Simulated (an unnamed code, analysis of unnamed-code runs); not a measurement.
# AlGaN2 (P3m1), nudged elastic band: H transfer from N to N (q = +1)

How high is the barrier when H changes place in AlGaN2 (P3m1)? The case: H transfer from N to N, charge +1, in a cell of 72 host atoms with 1 H put in.

Main program and level: unnamed code; plane-wave PAW DFT, HSE06; nudged elastic band between two relaxed defect structures at fixed charge in a uniform background.

**1. The structure**

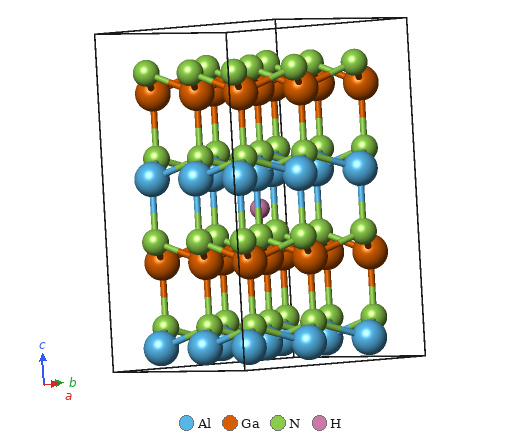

The starting structure, seen slightly off an axis (aluminium blue, gallium orange, nitrogen green, hydrogen pink).

The cell holds 73 atoms: 18 Al, 18 Ga, 36 N and 1 H. Cell: a = 9.440 Å, b = 9.440 Å, c = 10.193 Å, α = 90.0°, β = 90.0°, γ = 120.0°. It derives from AlGaN2 (space group P3m1). Nearest the centre at fractional (0.278, 0.389, 0.435): H73 at 0.50 Å, Al33 at 1.12 Å, N15 at 1.53 Å, N36 at 1.54 Å, Ga10 at 2.11 Å, Al9 at 2.49 Å, Al41 at 2.49 Å, N7 at 2.70 Å. The cell carries charge +1.

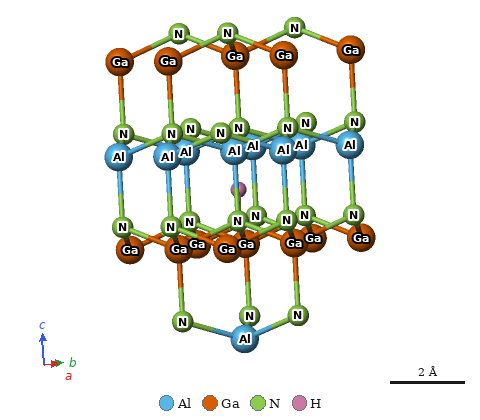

The atoms within 5 Å of the centre.

Structure file:

```xyz
73
Lattice="9.4401 0.0000 0.0000 -4.7200 8.1753 0.0000 0.0000 0.0000 10.1926" Properties=species:S:1:pos:R:3 pbc="T T T"
Al    0.0000    0.0000    5.0939
Ga    1.5733    0.9084    2.5339
N     1.5733    0.9084    0.5736
N     0.0000    0.0000    3.1959
Al    0.0000    0.0000   10.1902
Ga    1.5733    0.9084    7.6302
N     1.5733    0.9084    5.6700
N     0.0000    0.0000    8.2923
Al   -1.5733    2.7251    5.0939
Ga    0.0000    3.6335    2.5339
N     0.0000    3.6335    0.5736
N    -1.5733    2.7251    3.1959
Al   -1.5733    2.7251   10.1902
Ga    0.0000    3.6335    7.6302
N     0.0000    3.6335    5.6700
N    -1.5733    2.7251    8.2923
Al   -3.1467    5.4502    5.0939
Ga   -1.5733    6.3586    2.5339
N    -1.5733    6.3586    0.5736
N    -3.1467    5.4502    3.1959
Al   -3.1467    5.4502   10.1902
Ga   -1.5733    6.3586    7.6302
N    -1.5733    6.3586    5.6700
N    -3.1467    5.4502    8.2923
Al    3.1467    0.0000    5.0939
Ga    4.7200    0.9084    2.5339
N     4.7200    0.9084    0.5736
N     3.1467    0.0000    3.1959
Al    3.1467    0.0000   10.1902
Ga    4.7200    0.9084    7.6302
N     4.7200    0.9084    5.6700
N     3.1467    0.0000    8.2923
Al    1.5733    2.7251    5.0939
Ga    3.1467    3.6335    2.5339
N     3.1467    3.6335    0.5736
N     1.5733    2.7251    3.1959
Al    1.5733    2.7251   10.1902
Ga    3.1467    3.6335    7.6302
N     3.1467    3.6335    5.6700
N     1.5733    2.7251    8.2923
Al    0.0000    5.4502    5.0939
Ga    1.5733    6.3586    2.5339
N     1.5733    6.3586    0.5736
N     0.0000    5.4502    3.1959
Al    0.0000    5.4502   10.1902
Ga    1.5733    6.3586    7.6302
N     1.5733    6.3586    5.6700
N     0.0000    5.4502    8.2923
Al    6.2934    0.0000    5.0939
Ga    7.8667    0.9084    2.5339
N     7.8667    0.9084    0.5736
N     6.2934    0.0000    3.1959
Al    6.2934    0.0000   10.1902
Ga    7.8667    0.9084    7.6302
N     7.8667    0.9084    5.6700
N     6.2934    0.0000    8.2923
Al    4.7200    2.7251    5.0939
Ga    6.2934    3.6335    2.5339
N     6.2934    3.6335    0.5736
N     4.7200    2.7251    3.1959
Al    4.7200    2.7251   10.1902
Ga    6.2934    3.6335    7.6302
N     6.2934    3.6335    5.6700
N     4.7200    2.7251    8.2923
Al    3.1467    5.4502    5.0939
Ga    4.7200    6.3586    2.5339
N     4.7200    6.3586    0.5736
N     3.1467    5.4502    3.1959
Al    3.1467    5.4502   10.1902
Ga    4.7200    6.3586    7.6302
N     4.7200    6.3586    5.6700
N     3.1467    5.4502    8.2923
H     1.0441    3.0307    4.0305
```

The cell's shortest repeat is 9.4 Å.

**2. Relaxation of the start point, charge +1**

The ends come first: from an unrelaxed start the top is counted from too high an energy, and the barrier comes out too low. Small random displacements break the symmetry of the ideal sites, so that the defect can distort if it gains by it. The charge of +1 is set by the electron count, and a uniform background keeps the cell neutral.

The input, qp1.start/input.yaml:

```yaml
crystal:
  lattice:
    - [9.44005651, 0.0, 0.0]
    - [-4.72002825, 8.17532875, 0.0]
    - [0.0, 0.0, 10.19263617]
  atoms:
    - { symbol: Al, position: [0.0, 0.0, 0.49976451] }
    - { symbol: Ga, position: [0.22222222, 0.11111111, 0.24860215] }
    - { symbol: "N", position: [0.22222222, 0.11111111, 0.05627953] }
    - { symbol: "N", position: [0.0, 0.0, 0.31355382] }
    - { symbol: Al, position: [0.0, 0.0, 0.99976451] }
    - { symbol: Ga, position: [0.22222222, 0.11111111, 0.74860215] }
    - { symbol: "N", position: [0.22222222, 0.11111111, 0.55627953] }
    - { symbol: "N", position: [0.0, 0.0, 0.81355382] }
    - { symbol: Al, position: [0.0, 0.33333333, 0.49976451] }
    - { symbol: Ga, position: [0.22222222, 0.44444444, 0.24860215] }
    - { symbol: "N", position: [0.22222222, 0.44444444, 0.05627953] }
    - { symbol: "N", position: [0.0, 0.33333333, 0.31355382] }
    - { symbol: Al, position: [0.0, 0.33333333, 0.99976451] }
    - { symbol: Ga, position: [0.22222222, 0.44444444, 0.74860215] }
    - { symbol: "N", position: [0.22222222, 0.44444444, 0.55627953] }
    - { symbol: "N", position: [0.0, 0.33333333, 0.81355382] }
    - { symbol: Al, position: [0.0, 0.66666667, 0.49976451] }
    - { symbol: Ga, position: [0.22222222, 0.77777778, 0.24860215] }
    - { symbol: "N", position: [0.22222222, 0.77777778, 0.05627953] }
    - { symbol: "N", position: [0.0, 0.66666667, 0.31355382] }
    - { symbol: Al, position: [0.0, 0.66666667, 0.99976451] }
    - { symbol: Ga, position: [0.22222222, 0.77777778, 0.74860215] }
    - { symbol: "N", position: [0.22222222, 0.77777778, 0.55627953] }
    - { symbol: "N", position: [0.0, 0.66666667, 0.81355382] }
    - { symbol: Al, position: [0.33333333, 0.0, 0.49976451] }
    - { symbol: Ga, position: [0.55555556, 0.11111111, 0.24860215] }
    - { symbol: "N", position: [0.55555556, 0.11111111, 0.05627953] }
    - { symbol: "N", position: [0.33333333, 0.0, 0.31355382] }
    - { symbol: Al, position: [0.33333333, 0.0, 0.99976451] }
    - { symbol: Ga, position: [0.55555556, 0.11111111, 0.74860215] }
    - { symbol: "N", position: [0.55555556, 0.11111111, 0.55627953] }
    - { symbol: "N", position: [0.33333333, 0.0, 0.81355382] }
    - { symbol: Al, position: [0.33333333, 0.33333333, 0.49976451] }
    - { symbol: Ga, position: [0.55555556, 0.44444444, 0.24860215] }
    - { symbol: "N", position: [0.55555556, 0.44444444, 0.05627953] }
    - { symbol: "N", position: [0.33333333, 0.33333333, 0.31355382] }
    - { symbol: Al, position: [0.33333333, 0.33333333, 0.99976451] }
    - { symbol: Ga, position: [0.55555556, 0.44444444, 0.74860215] }
    - { symbol: "N", position: [0.55555556, 0.44444444, 0.55627953] }
    - { symbol: "N", position: [0.33333333, 0.33333333, 0.81355382] }
    - { symbol: Al, position: [0.33333333, 0.66666667, 0.49976451] }
    - { symbol: Ga, position: [0.55555556, 0.77777778, 0.24860215] }
    - { symbol: "N", position: [0.55555556, 0.77777778, 0.05627953] }
    - { symbol: "N", position: [0.33333333, 0.66666667, 0.31355382] }
    - { symbol: Al, position: [0.33333333, 0.66666667, 0.99976451] }
    - { symbol: Ga, position: [0.55555556, 0.77777778, 0.74860215] }
    - { symbol: "N", position: [0.55555556, 0.77777778, 0.55627953] }
    - { symbol: "N", position: [0.33333333, 0.66666667, 0.81355382] }
    - { symbol: Al, position: [0.66666667, 0.0, 0.49976451] }
    - { symbol: Ga, position: [0.88888889, 0.11111111, 0.24860215] }
    - { symbol: "N", position: [0.88888889, 0.11111111, 0.05627953] }
    - { symbol: "N", position: [0.66666667, 0.0, 0.31355382] }
    - { symbol: Al, position: [0.66666667, 0.0, 0.99976451] }
    - { symbol: Ga, position: [0.88888889, 0.11111111, 0.74860215] }
    - { symbol: "N", position: [0.88888889, 0.11111111, 0.55627953] }
    - { symbol: "N", position: [0.66666667, 0.0, 0.81355382] }
    - { symbol: Al, position: [0.66666667, 0.33333333, 0.49976451] }
    - { symbol: Ga, position: [0.88888889, 0.44444444, 0.24860215] }
    - { symbol: "N", position: [0.88888889, 0.44444444, 0.05627953] }
    - { symbol: "N", position: [0.66666667, 0.33333333, 0.31355382] }
    - { symbol: Al, position: [0.66666667, 0.33333333, 0.99976451] }
    - { symbol: Ga, position: [0.88888889, 0.44444444, 0.74860215] }
    - { symbol: "N", position: [0.88888889, 0.44444444, 0.55627953] }
    - { symbol: "N", position: [0.66666667, 0.33333333, 0.81355382] }
    - { symbol: Al, position: [0.66666667, 0.66666667, 0.49976451] }
    - { symbol: Ga, position: [0.88888889, 0.77777778, 0.24860215] }
    - { symbol: "N", position: [0.88888889, 0.77777778, 0.05627953] }
    - { symbol: "N", position: [0.66666667, 0.66666667, 0.31355382] }
    - { symbol: Al, position: [0.66666667, 0.66666667, 0.99976451] }
    - { symbol: Ga, position: [0.88888889, 0.77777778, 0.74860215] }
    - { symbol: "N", position: [0.88888889, 0.77777778, 0.55627953] }
    - { symbol: "N", position: [0.66666667, 0.66666667, 0.81355382] }
    - { symbol: H, position: [0.295954, 0.370712, 0.395431] }
total_charge: 1
basis:
  ecutwfc: 420
  xc_grid: 2
hamiltonian:
  xc: hse06
kpoints:
  mp_grid: { grid: [1, 1, 1], shift: [0.25, 0.25, 0.25] }
scf:
  occupations: { method: fixed }
  max_iter: 100
output:
  forces: true
relax:
  f_tol: 0.02
  max_steps: 70
  random_displacement: { amplitude: 0.03, seed: 9843 }
```

The run is started by

```bash
> dft run input.yaml --threads 32 --pin off --max-ram 84787MiB --backend cuda --events-out ev --progress --plain --runs-dir out --max-vram 78GiB
```

The log of the run:

```text
Warning: kpoints.mp_grid.shift: disabling space-group detection — at a shift other than 0 and half a step a hybrid functional's run that is held to the crystal's symmetry can end above its lowest stat [...]
[...]
exact exchange: scf.exx.singularity resolves to wigner_seitz, which cuts the screened interaction at the faces of the exchange supercell's Wigner-Seitz cell, so that each pair interacts once, at the s [...]
Engine: dft, aarch64-unknown-linux-gnu
[...]
Pseudopotential: Al, paw, valence charge 3, recommended cutoff 420 eV (normal), Al.paw
Pseudopotential: Ga, paw, valence charge 13, recommended cutoff 420 eV (normal), Ga.paw
Pseudopotential: N, paw, valence charge 5, recommended cutoff 420 eV (normal), N.paw
Pseudopotential: H, paw, valence charge 1, recommended cutoff 420 eV (normal), H.paw
Functional definition: HSE06
[...]
Crystal: 73 atoms, lattice volume = 786.622 Å³
[...]
Bands: 307, of which v1, the nominal top of the filled ones, is band 234 counted from 1 (233 counted from 0)
[...]
k-points: 1
[...]
SCF 1 converged in 11 iterations: F = -91680.818540 eV  dr2 = 9.35e-8
[...]
relax step   2: F+E_penalty+E_count = -91700.26052033 eV  Δ(F+E_penalty+E_count) = -2.026e0 eV  max|allowed force component| = 5.142e0 eV/Å  Δτ_max = 0.1207 Å  (14 SCF iters, dr2 threshold 1.00e-4 eV, [...]
[...]
relax step   4: F+E_penalty+E_count = -91701.29779158 eV  Δ(F+E_penalty+E_count) = -1.256e-1 eV  max|allowed force component| = 3.129e-1 eV/Å  Δτ_max = 0.0981 Å  (10 SCF iters, dr2 threshold 9.46e-5 e [...]
[...]
hybrid outer 3: dexx = +5.555e-8 eV, tail = 1.29e-7 eV, Δε = 2.21e-4 eV (about 5.93e-5 eV left of the loop's levels), ΔF = 1.32e-2 eV/Å (tail 1.11e-2)
[...]
SCF 48 converged in 7 iterations: F = -91701.485867 eV  dr2 = 4.88e-7
[...]
hybrid outer 1: dexx = +7.276e-12 eV, tail = 1.30e-10 eV
[...]
```

It took 69 s on 1 × NVIDIA GB200 with 32 threads of Arm Neoverse V2, shared host; peak memory 2.2 GiB; 4.5 min of CPU time.

Relaxation path:

| step | energy less that of the first step (eV) | largest force component (eV/Å) |
| --- | --- | --- |
| 1 | 0.0000 | 10.4192 |
| 2 | -2.0256 | 5.1418 |
| 3 | -2.9373 | 1.2304 |
| 4 | -3.0629 | 0.3129 |
| 5 | -3.0758 | 0.2151 |
| 6 | -3.0946 | 0.4493 |
| 7 | -3.1256 | 0.6351 |
| 8 | -3.1591 | 0.9121 |
| 9 | -3.2168 | 0.4235 |
| 10 | -3.2049 | 0.9854 |
| 11 | -3.2398 | 0.1723 |
| 12 | -3.2499 | 0.0612 |
| 13 | -3.2506 | 0.0372 |
| 14 | -3.2506 | 0.0588 |
| 15 | -3.2506 | 0.0372 |
| 16 | -3.2506 | 0.0588 |
| 17 | -3.2507 | 0.0320 |
| 18 | -3.2510 | 0.0092 |
| 19 | -3.2510 | 0.0092 |

Relaxation steps 10, 14, 16 were tried and not accepted.

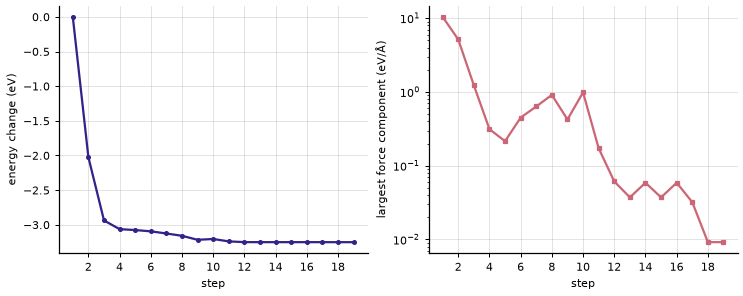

Energy and largest force along the relaxation.

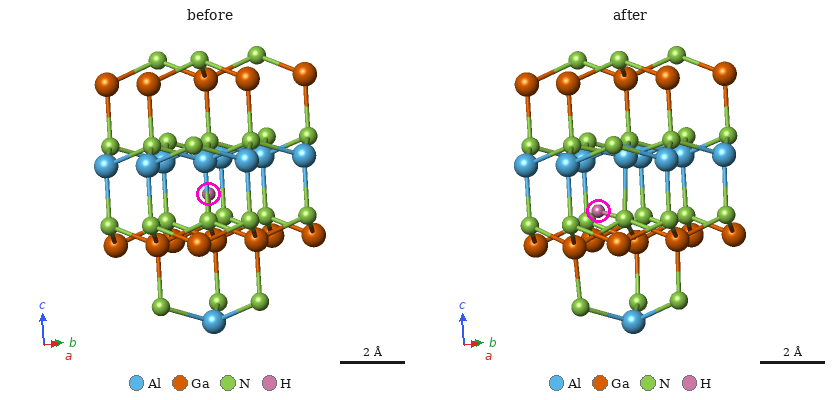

Before and after: the atoms that start within 5 Å of the centre. H73, which moves most, is ringed if it is among them.

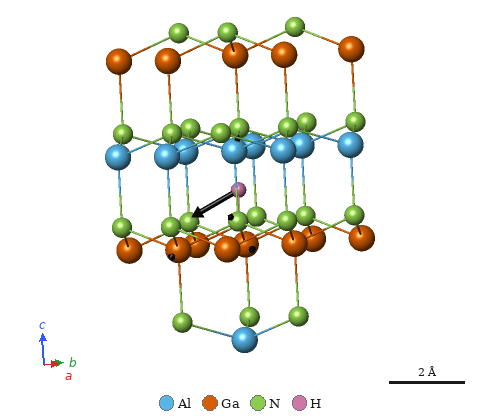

Displacements in the relaxation from the typed sites near the centre, exaggerated, the mean shift taken out; the longest in the cell stands for 1.09 Å.

The atoms that moved most (Å, from the sites as typed, ahead of the random displacement, the mean shift of all atoms taken out):

```csv
atom,dx,dy,dz,length
H73,-0.431,-0.872,-0.495,1.092
Ga10,-0.076,0.117,-0.067,0.155
Ga2,0.058,-0.115,-0.072,0.148
Al33,0.041,0.031,0.135,0.145
N36,-0.104,-0.055,0.060,0.132
Ga34,0.045,0.038,-0.008,0.060
N39,0.032,0.024,0.023,0.046
N44,0.008,0.037,0.013,0.040
```

Neighbours of H73 at the end:

| atom | distance (Å) |
| --- | --- |
| N36 | 1.036 |
| Ga2 | 2.013 |
| Ga10 | 2.038 |
| Al33 | 2.057 |
| N4 | 2.240 |
| N12 | 2.273 |
| N7 | 2.665 |
| N15 | 2.682 |
| Ga50 | 2.700 |
| Al1 | 2.731 |

This step gave:

```
free energy                                                                                       : -91701.4859 eV
r.m.s. move of the farther half of the atoms                                                      : 0.01383 Å
largest move from the ideal geometry of this structure, a common shift of the far atoms taken out : 1.105 Å
```

The relaxation gained 3.251 eV and ended with a largest force component of 0.0092 eV/Å.

(Part 1 of 3 ends here.)

[Logs are printed without paths, hosts, clocks, repeated set-up lines and the standing remarks that a program may print on its own settings, such as how far it seeks lower states.]

[Hosts, paths, dates, database ids (printed as entryN), source tags and the programs' standing remarks are cut or masked in the printed files.]
